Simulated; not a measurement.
# ScRu(100) (Pm-3m bulk, 7 atomic planes (those closer than 0.6 Å count as one), 9 Å, Ru-terminated, slab composition Ru4Sc3): simulated STM

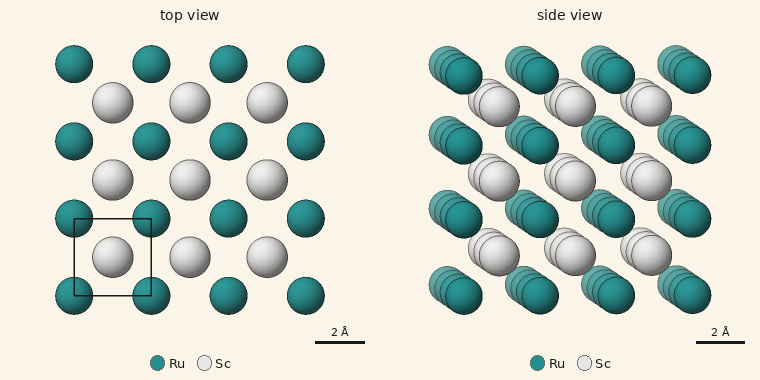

The relaxed structure from above and from the side.

All numbers here come from an electronic-structure code, DFT PBEsol, scalar-relativistic, plane waves, PAW. Cutoff 420 eV, 16 × 16 k-points, Gaussian smearing 0.1 eV, dipole correction. The slab is a cut without reconstruction beyond its cell, at the source's lattice constants, with its lower half held fixed and the rest relaxed. No spin polarisation. The run warns that the functional's potential is rough in the thin density of the vacuum, where the tip is; weak contrasts and barriers may feel it. On this mesh the free atoms still feel up to 0.23 eV/Å.

The STM signal is simulated in the Tersoff–Hamann approximation. Bias windows are sharp sums over the levels of the k mesh.

Input

```yaml
crystal:
  lattice:
    - [3.203, 0.0, 0.0]
    - [0.0, 3.203, 0.0]
    - [0.0, 0.0, 26.6089999161]
  atoms:
    - { symbol: Ru, position: [0.0, 0.0, 0.3194407917] }
    - { symbol: Sc, position: [0.5, 0.5, 0.3796271979] }
    - { symbol: Ru, position: [0.0, 0.0, 0.4398135938] }
    - { symbol: Sc, position: [0.5, 0.5, 0.4973933515] }
    - { symbol: Ru, position: [0.0, 0.0, 0.5563753928] }
    - { symbol: Sc, position: [0.5, 0.5, 0.6150394698] }
    - { symbol: Ru, position: [0.0, 0.0, 0.666648603] }
basis:
  ecutwfc: 420.0
  fft_grid_basis: typed
kpoints:
  mp_grid: { grid: [16, 16, 1] }
hamiltonian:
  xc: pbesol
  pseudopotentials: { kind: paw }
scf:
  occupations: { method: gaussian, width: 0.1 }
output:
  forces: true
  eigenvalues: true
  band_densities:
    - { e_range: [-2.0, -1.0] }
    - { e_range: [-1.0, -0.5] }
    - { e_range: [-0.5, -0.25] }
    - { e_range: [-0.25, 0.0] }
    - { e_range: [0.0, 0.25] }
    - { e_range: [0.25, 0.5] }
    - { e_range: [0.5, 1.0] }
    - { e_range: [1.0, 1.5] }
  band_residual_tolerance: 1.0e-05
  write_potential: true
  elf: true
  write_density: true
  volumetric_format: npy
efield:
  axis: 3
  dipole_correction: true
  ramp_width: 0.04
checkpoint:
  read: start.run
  write: ck
  compress: false
  write_wavefunctions: false
  write_every: 100000
```

Command:

```sh
dft run input.yaml --threads 1 --pin off --max-ram 2211MiB --backend cpu --events-out ev --progress --plain --runs-dir out
```

Run time of this step alone (it restarts from the relaxed density): 4 min on 1 thread of Arm Neoverse N1, with other jobs on the host, peak memory 0.74 GiB.

### 1. Approach curves

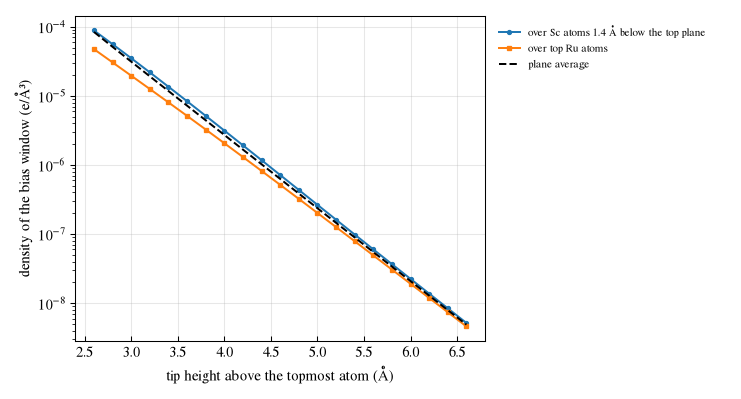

Approach curves over this surface at a sample bias of +0.25 V.

How fast does the current decay, and what apparent barrier height does that imply?

Answer. Near 4 Å the plane average falls as exp(−2.44 z/Å), a factor of 11 per ångström, which gives an apparent barrier of 5.7 eV (0.952 eV Å² times the slope squared). The vacuum level lies 4.47 eV above zero bias. The upper edge of the window lies 4.22 eV under it. The apparent barrier is above 4.22 eV. The value exceeds even the 4.47 eV between the vacuum level and the deepest states of the window, so their depth alone doesn't explain it. States away from the zone centre decay faster, since their momentum along the surface adds to the barrier, and that may account for the rest.

### 2. States by depth

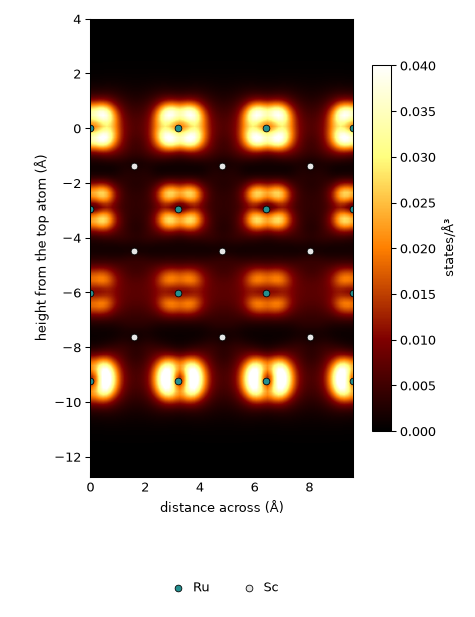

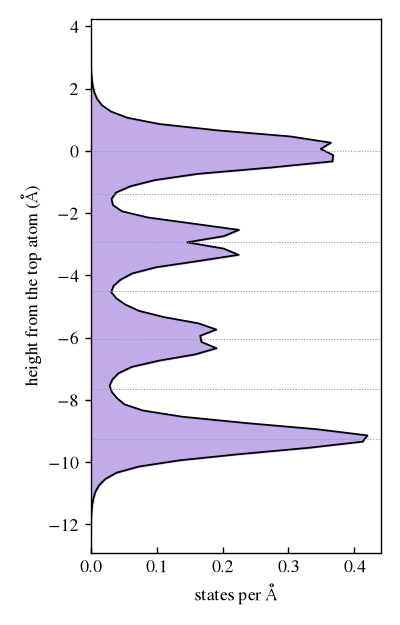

Density of all states between 0.00 and +0.25 eV (zero: the Fermi level) of this surface: side view, averaged along the second cell vector, and the full density summed over planes, the part near the nuclei included (dotted lines mark the atomic planes).

The first picture shows the smooth PAW orbitals' density alone, which lacks about 27 % of these states' charge, near the nuclei; the shares below count all of it.

How is this energy window spread over the atomic planes?

Answer. The window holds 1.8 states per cell. Shares by plane (space cut midway between planes), top to bottom: Ru 28 %, Sc 5 %, Ru 16 %, Sc 4 %, Ru 14 %, Sc 4 %, Ru 27 %; the outer planes' shares include the vacuum, and density in a gap between layers is shared out between the planes on either side. The outer planes of both faces hold more than their share.

### 3. Bias series

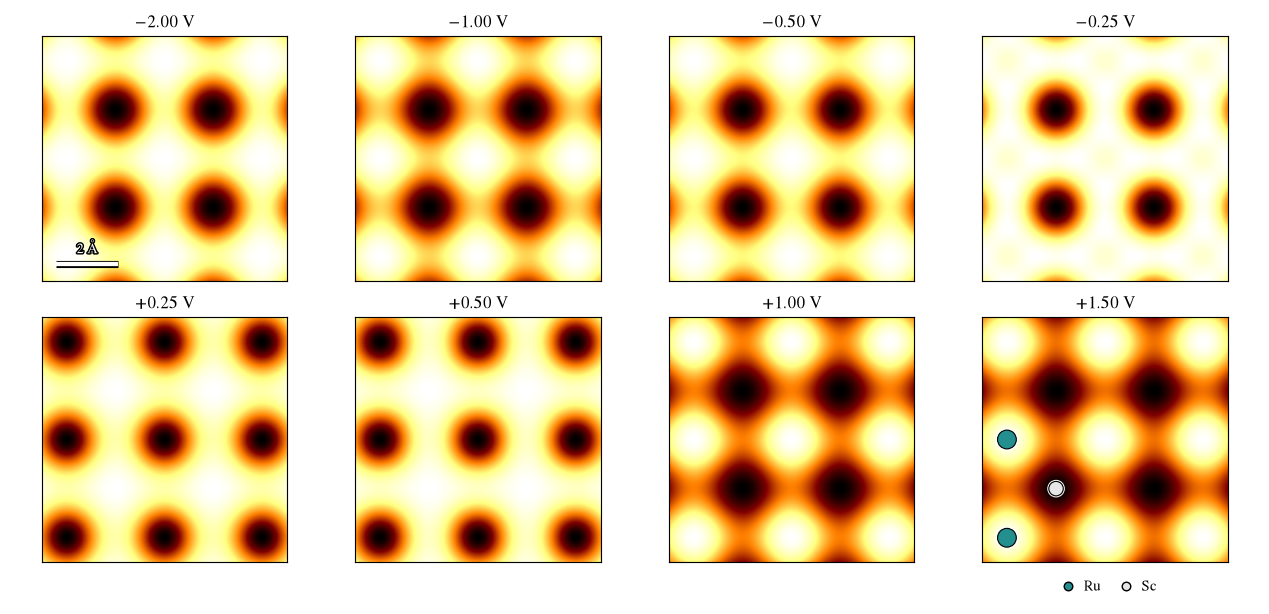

Constant-current images of this surface at 8 sample biases, each on its own colour scale; the last has the atoms seen from above drawn over one corner (deeper ones smaller).

How do the images change with bias?

Answer.
```tsv
bias	set point (e/Å³)	corrugation	brightest over
−2.00 V	1.3 × 10⁻⁴	4 pm	top Ru atoms
−1.00 V	9.3 × 10⁻⁵	10 pm	top Ru atoms
−0.50 V	5.4 × 10⁻⁵	13 pm	top Ru atoms
−0.25 V	2.2 × 10⁻⁵	5 pm	points 1.0 Å to the side of the top Ru atoms
+0.25 V	9.2 × 10⁻⁶	22 pm	Sc atoms 1.4 Å below the top plane
+0.50 V	1.7 × 10⁻⁵	19 pm	Sc atoms 1.4 Å below the top plane
+1.00 V	2.2 × 10⁻⁴	8 pm	top Ru atoms
+1.50 V	6.1 × 10⁻⁴	15 pm	top Ru atoms
```

The slab has states at the Fermi level, so this model gives a current down to small biases. Its work function (top face) is 4.47 eV.

The weakest contrasts here depend on the k mesh and on the tip.
